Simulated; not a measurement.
# Ti3Ga (Fm-3m): cell relaxations under several functionals, by script

Wanted for Ti3Ga (Fm-3m): cell relaxations under several functionals.

Program: an electronic-structure code, driven from Python. The levels of theory stand in the script. These are calculated values, not measurements.

## (1) The system

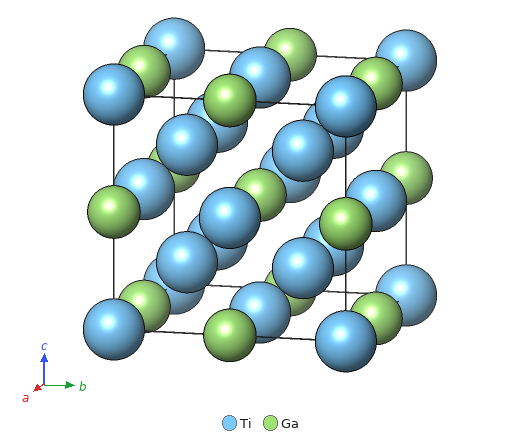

The starting structure, viewed slightly off an axis; titanium blue, gallium green. The cell is the conventional one. Atoms on cell faces are repeated.

ti3ga.cif, read by the script:

```cif
data_Ti3Ga
_cell_length_a 4.522290
_cell_length_b 4.522290
_cell_length_c 4.522290
_cell_angle_alpha 60.00000
_cell_angle_beta 60.00000
_cell_angle_gamma 60.00000
_symmetry_space_group_name_H-M 'P 1'
_symmetry_Int_Tables_number 1
loop_
_symmetry_equiv_pos_as_xyz
'x, y, z'
loop_
_atom_site_label
_atom_site_type_symbol
_atom_site_fract_x
_atom_site_fract_y
_atom_site_fract_z
Ti1 Ti    0.750000    0.750000    0.750000
Ti2 Ti    0.000000    0.000000    0.000000
Ti3 Ti    0.250000    0.250000    0.250000
Ga4 Ga    0.500000    0.500000    0.500000
```

## (2) The code

run_lattice.py reads:

```python
"""How the lattice of Ti3Ga depends on the functional."""

import warnings

import dft as az
from ase.io import read
import numpy as np

def edges_and_angles(cell):
    cell = np.asarray(cell)
    a, b, c = np.linalg.norm(cell, axis=1)
    cosines = cell[1] @ cell[2] / (b * c), cell[0] @ cell[2] / (a * c), cell[0] @ cell[1] / (a * b)
    return (a, b, c, *np.degrees(np.arccos(cosines)))

warnings.simplefilter("ignore", az.DeckWarning)

atoms = read("ti3ga.cif")
system = az.Crystal.from_ase(atoms)

calculation = (
    system.calculation()
    .basis(630)
    .accuracy("low")
    .kpoints(8, 8, 8)
    .occupations("Methfessel-Paxton", width=0.1)
    .mixing("anderson")
    .initial_density(normalization="atom")
    .relax(cell=True, force_tolerance=0.05)
)

levels = [("blyp", "d3bj"), ("pbesol", "none"), ("pbesol", "d3bj")]
print("level            a       b       c    alpha   beta  gamma  V/atom  steps")
for name, dispersion in levels:
    seen = []
    run = calculation.functional(name, dispersion=dispersion).session().plan()
    result = run.execute(on_event=lambda e: seen.append(e) if e["event"] == "relax_step" else None)
    cell = result.lattice.cell_ang
    label = name if dispersion == "none" else f"{name}+{dispersion}"
    print("{:13s} {:7.4f} {:7.4f} {:7.4f} {:6.2f} {:6.2f} {:6.2f}".format(label, *edges_and_angles(cell)), f"{abs(np.linalg.det(cell)) / len(result.lattice.sites):7.3f} {len(seen):5d}")
```

## (3) The input behind the calls

The engine receives this input (first run):

```yaml
crystal:
  lattice:
    - [4.52229, 0.0, 0.0]
    - [2.2611450000000004, 3.916418023280329, 0.0]
    - [2.2611450000000004, 1.3054726744267764, 3.6924343229636456]
  atoms:
    - { symbol: Ti, position: [0.7500000000000001, 0.75, 0.75] }
    - { symbol: Ti, position: [0.0, 0.0, 0.0] }
    - { symbol: Ti, position: [0.25, 0.25000000000000006, 0.24999999999999997] }
    - { symbol: Ga, position: [0.5, 0.5000000000000001, 0.49999999999999994] }
accuracy: low
basis:
  ecutwfc: 630.0
kpoints:
  mp_grid:
    grid: [8, 8, 8]
hamiltonian:
  xc: blyp
  dispersion: d3bj
scf:
  mixing:
    algorithm: anderson
  occupations:
    method: methfessel_paxton
    width: 0.1
  initial_density:
    normalization: atom
relax:
  f_tol: 0.05
  cell: {}
```

## (4) Launch

Run with:

```
python run_lattice.py
```

Log:

```text
level            a       b       c    alpha   beta  gamma  V/atom  steps
blyp+d3bj      4.3854  4.3854  4.3854  60.00  60.00  60.00  14.909     6
pbesol         4.4607  4.4607  4.4607  60.00  60.00  60.00  15.690     5
pbesol+d3bj    4.3898  4.3898  4.3898  60.00  60.00  60.00  14.955     6
```

It took 3.6 min on 1 thread of Arm Neoverse N1, shared host; peak memory 0.57 GiB.

## (5) What changed from run to run

The engine's inputs for the other runs:

Run 2, against run 1:

```diff
@@ -18,2 +18,2 @@
-  xc: blyp
-  dispersion: d3bj
+  xc: pbesol
+  dispersion: none
```

Run 3, against run 1:

```diff
@@ -18 +18 @@
-  xc: blyp
+  xc: pbesol
```

## (6) What each run gave

One row for each of the 3 runs:

```tsv
run	functional	dispersion	energy (eV/atom)	final volume (Å³/atom)	SCF cycles in all	CPU time (s)
1	blyp	d3bj	-2829.1079	14.91	46	74
2	pbesol	none	-2791.4299	15.69	38	61
3	pbesol	d3bj	-2792.0240	14.95	47	75
```

Energies are free energies F = E - TS of the smeared occupations. Totals hang on method, basis and potentials, so only like runs compare.

## (7) Path of the relaxation of run 1

Step by step:

```csv
step,E - E(step 1) (eV/cell),largest force component (eV/Å),pressure (GPa),volume (Å³)
1,0.0000,0.0000,-10.21,65.40
2,-0.1131,0.0000,8.61,56.29
3,-0.1970,0.0000,-1.06,60.12
4,-0.1986,0.0000,-0.09,59.67
5,-0.1986,0.0000,0.00,59.64
6,-0.1984,0.0000,0.00,59.64
```

Step 1 is the start. Step 6 repeats the geometry before it on a plane-wave basis chosen anew for that cell, so its energy need not be comparable with the rows above.

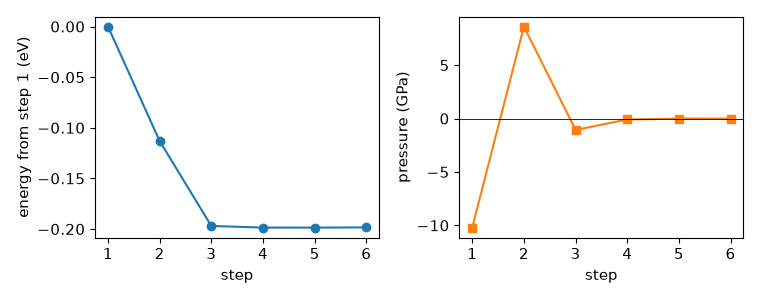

Energy and pressure along the relaxation.

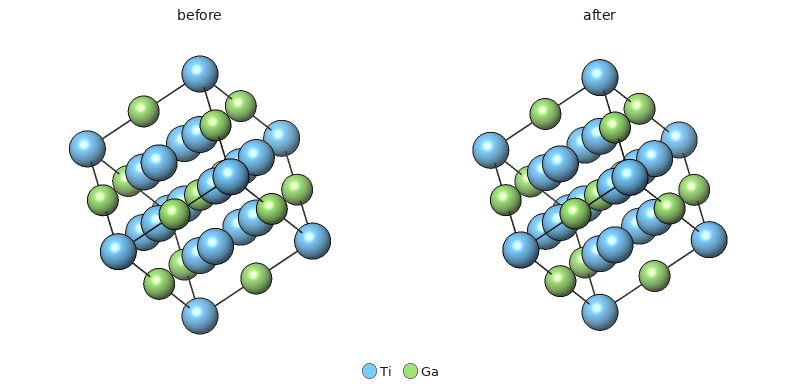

Before and after, at one scale.

Lengths and angles in the start's conventional setting:

|  | before | after | change |
| --- | --- | --- | --- |
| a (Å) | 6.395 | 6.202 | -3.0 % |
| b (Å) | 6.395 | 6.202 | -3.0 % |
| c (Å) | 6.395 | 6.202 | -3.0 % |
| volume (Å³/atom) | 16.35 | 14.91 | -8.8 % |
| shortest distance (Å) | 2.769 | 2.685 | -3.0 % |
| space group (0.01 Å) | Fm-3m | Fm-3m | same |

Forces and stress were held to the start's 48 operations: a distortion of lower symmetry was not tested.

## (8) How the relaxation of run 3 went

The steps of the relaxation:

```csv
step,energy from step 1 (eV/cell),largest force component (eV/Å),pressure (GPa),volume (Å³)
1,0.0000,0.0000,-10.23,65.40
2,-0.0948,0.0000,9.28,56.29
3,-0.1903,0.0000,-1.04,60.28
4,-0.1918,0.0000,-0.09,59.86
5,-0.1918,0.0000,0.00,59.82
6,-0.1915,0.0000,0.00,59.82
```

Step 1 is the start. Step 6 repeats the geometry before it on a plane-wave basis chosen anew for that cell, so its energy need not be comparable with the rows above.

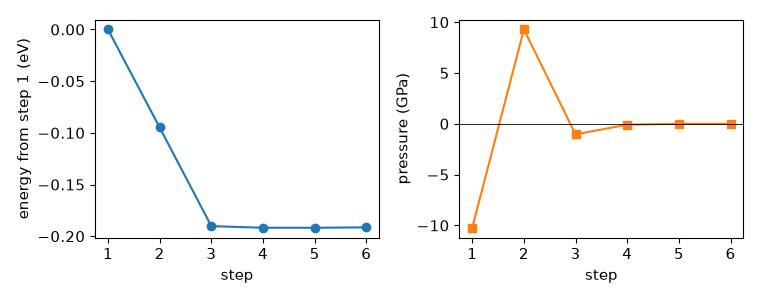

Energy and pressure along the relaxation.

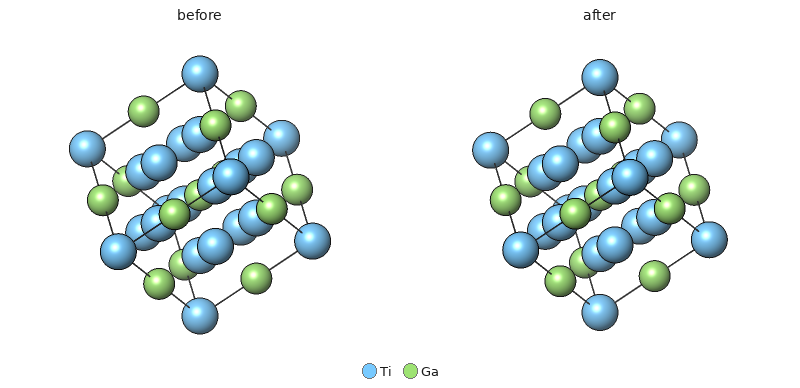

The structure before (left) and after (right) the relaxation, drawn at the same scale.

Lengths and angles in the start's conventional setting:

|  | before | after | change |
| --- | --- | --- | --- |
| a (Å) | 6.395 | 6.208 | -2.9 % |
| b (Å) | 6.395 | 6.208 | -2.9 % |
| c (Å) | 6.395 | 6.208 | -2.9 % |
| volume (Å³/atom) | 16.35 | 14.95 | -8.5 % |
| shortest distance (Å) | 2.769 | 2.688 | -2.9 % |
| space group (0.01 Å) | Fm-3m | Fm-3m | same |

Forces and stress were held to the start's 48 operations: a distortion of lower symmetry was not tested.

## (9) Outcome

```
      quantity                                        value
 runs compared                                            3
relaxed volume  14.91 (blyp d3bj) to 15.69 Å³/atom (pbesol)
```

**Reading.** From smallest to largest: BLYP+D3BJ (14.91 Å³ an atom, -8.8 % against the start), PBEsol+D3BJ (14.95 Å³ an atom, -8.5 % against the start) and PBEsol (15.69 Å³ an atom, -4.0 % against the start). The spread is 5.2 % in volume. In run 1, the volume shrank by 8.8 % over 4 moves, and the space group stayed Fm-3m. In run 3, the volume shrank by 8.5 % over 4 moves, and the space group stayed Fm-3m. Caveats:
- Forces vanish by symmetry, so the ions can't move, and the end may be a saddle.
- BLYP and dispersion corrections can be off by several per cent in the lattices of metals, and by several GPa in the pressure at a fixed cell.
- For a metal this k-point mesh is coarse: on a finer one energies can move by several to tens of meV an atom and pressures by half a GPa or more, differences at one mesh by less.
- Edges and angles that the script prints are those of the cell as typed, here a primitive one.
- The structure comes from a database of computed cells and needn't be a stable or known phase.
